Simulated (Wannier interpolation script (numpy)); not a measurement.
# The intrinsic spin Hall effect of CaPd

CaPd in the cubic space group Pm3̄m, with a = 3.506 Å. PBEsol with spin–orbit coupling in the unnamed code, Wannier interpolation from 4 × 4 × 4 to 88 × 88 × 88 k-points, with Fermi occupations at 100 K. The component σ^z_xy gives the flow along x of spin along z when the field points along y; the unit is (ħ/e) S/cm, and numbers given in ħ/2e are twice as large. In this cubic crystal one number holds for every such set of perpendicular axes, up to the sign.

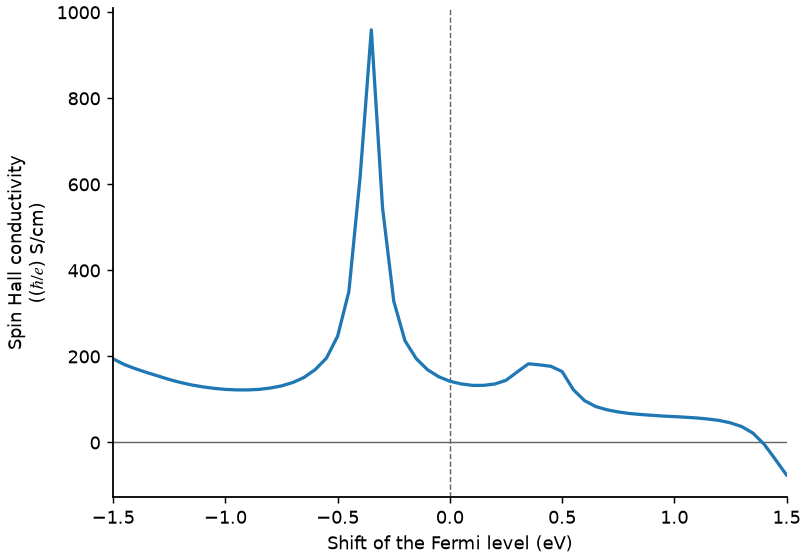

At the Fermi level the spin Hall conductivity is 142 (ħ/e) S/cm. Within 0.1 eV to either side it lies between 133 and 169 (ħ/e) S/cm. The sign changes at about +1.40 eV. The curve lies farthest from zero at −0.35 eV, with 959 (ħ/e) S/cm. Other potentials or Wannier functions can move such values by a tenth or more. Small kinks in the curve can come from the finite mesh. Shifting the Fermi level leaves the bands as they are, which real doping does only roughly. What impurities add to the effect isn't part of this sum. The run says nothing on whether this crystal structure is the stable one.

Values given without a source come from calculations.

Run time: 71 s on 4 threads of Intel Xeon Platinum 8259CL at 2.50GHz (Skylake/Cascade Lake), shared host (Wannier interpolation script, sums over meshes up to 88×88×88, PBEsol, spin-orbit, CaPd, 2 atoms, k-mesh 4×4×4, cutoff 420 eV). The earlier runs whose files it reads are not counted.
